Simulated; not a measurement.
# How the atoms sit in BaSnF₄

BaSnF₄, tetragonal, space group P4/nmm (No. 129), a = 4.329 Å and c = 10.939 Å. This is the relaxed structure, by PBEsol.

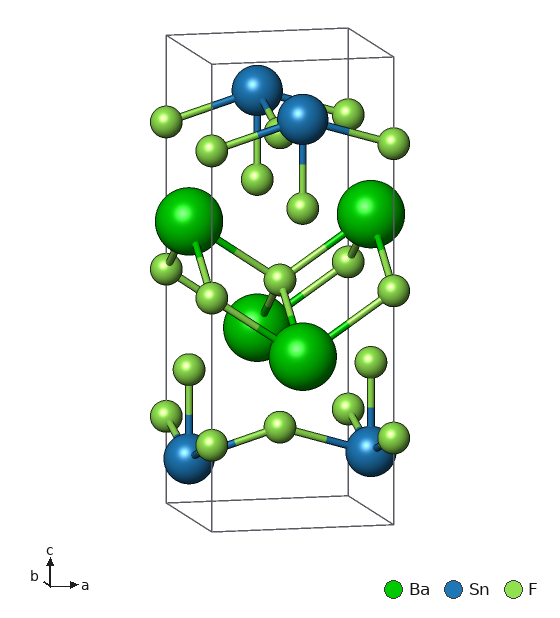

An atom on a face belongs half to this cell, one on an edge a quarter and one at a corner an eighth, since the neighbouring cells share it. That gives:

```
element       place  drawn  share of each  atoms
     Ba   on a face      4            1/2      2
     Sn   on a face      4            1/2      2
      F  on an edge     12            1/4      3
      F   on a face      4            1/2      2
      F      inside      3              1      3
```

So the cell holds 2 Ba, 2 Sn and 8 F, which is two formula units of BaSnF₄.

Its volume is 204.96 Å³ and the atoms in it weigh 664.06 u, so the density is 664.06 × 1.6605 / 204.96 = 5.38 g/cm³.

The structure is taken as given: this run doesn't tell whether it is the form that the compound takes at room conditions.

Cost of the run (cell relaxation, PBEsol, BaSnF4, 12 atoms, k-mesh 6×6×3, cutoff 420 eV): 45 s of wall time on 4 threads of Arm Neoverse V1, shared host.
